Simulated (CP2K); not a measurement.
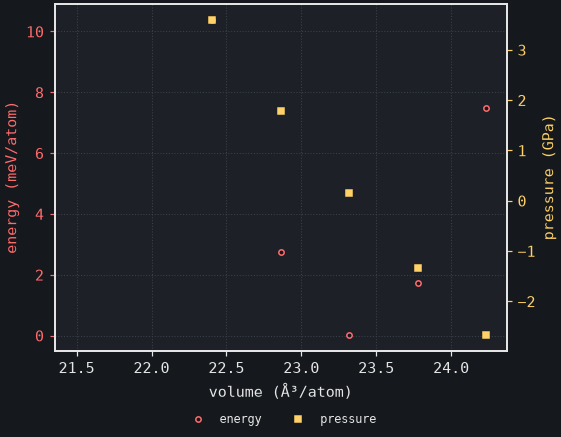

The figure shows the energy and pressure against volume for LuAs, space group Fm-3m (No. 225).

Cell as given: a = 4.014 Å, b = 4.014 Å, c = 4.014 Å, α = 60.00°, β = 60.00°, γ = 60.00°; 2 atoms.

Computed with CP2K 2026.2: DFT in Gaussian orbitals with a plane-wave density, no spin polarisation; energies at scaled volumes of the given cell, shape and fractions fixed, counted from the fit's minimum, third-order Birch-Murnaghan fit. Level: PBE.

```
         setting                                                                                                                        value
          k mesh                                                                                                                        8×8×8
     occupations                                                                                                                  Fermi–Dirac
  smearing width                                                                                                                      0.05 eV
      potentials                                                                                                  GTH PBE with UZH DZVP basis
  density cutoff                                                                                                                      6123 eV
program settings  ngrids 4, basis sets Lu DZVP-MOLOPT-SR-GTH-q25, basis sets As DZVP-MOLOPT-PBE-GTH-q5, cutoff ry 450 Ry, rel cutoff ry 60 Ry
```

The points at volume 21.49 Å³/atom and 21.95 Å³/atom are left out of the plot. What values does the calculation give there?

```csv
volume (Å³/atom),energy (meV/atom),pressure (GPa)
21.49,42.39,7.75
21.95,23.43,5.58
```

The PBE equation of state behind this (2 atoms in its input) took 7.4 min of wall time on 4 threads of Arm Neoverse V1. The host was shared, so the time is rough.
